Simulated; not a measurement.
# Structure of SiO₂

SiO₂ in the orthorhombic space group I2₁2₁2₁, with a = 4.207 Å, b = 4.617 Å and c = 15.375 Å. This is the relaxed structure, by PBEsol.

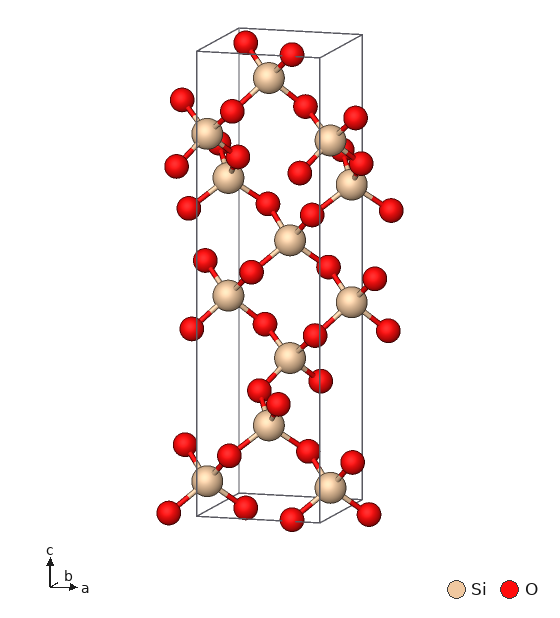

The frame is the conventional cell. Atoms beyond the cell are drawn where they complete the neighbours of those inside.

**By how many O atoms is Si surrounded, and in which shape?** Four O, at the corners of a distorted tetrahedron, 1.63–1.66 Å away.

**And seen from O: to which atoms is it bound?** To two Si.

**Which formula do these two numbers give?** Each Si has 4 bonds to O and each O has 2 to Si, so there are 4/2 = 2 O for each Si: SiO₂.

This is not the usual form of SiO₂, which has the space group P3₁21.

The run (cell relaxation, PBEsol, SiO2, 12 atoms, k-mesh 6×6×6, cutoff 600 eV) took 74 s on 4 threads of Arm Neoverse V1, shared host.
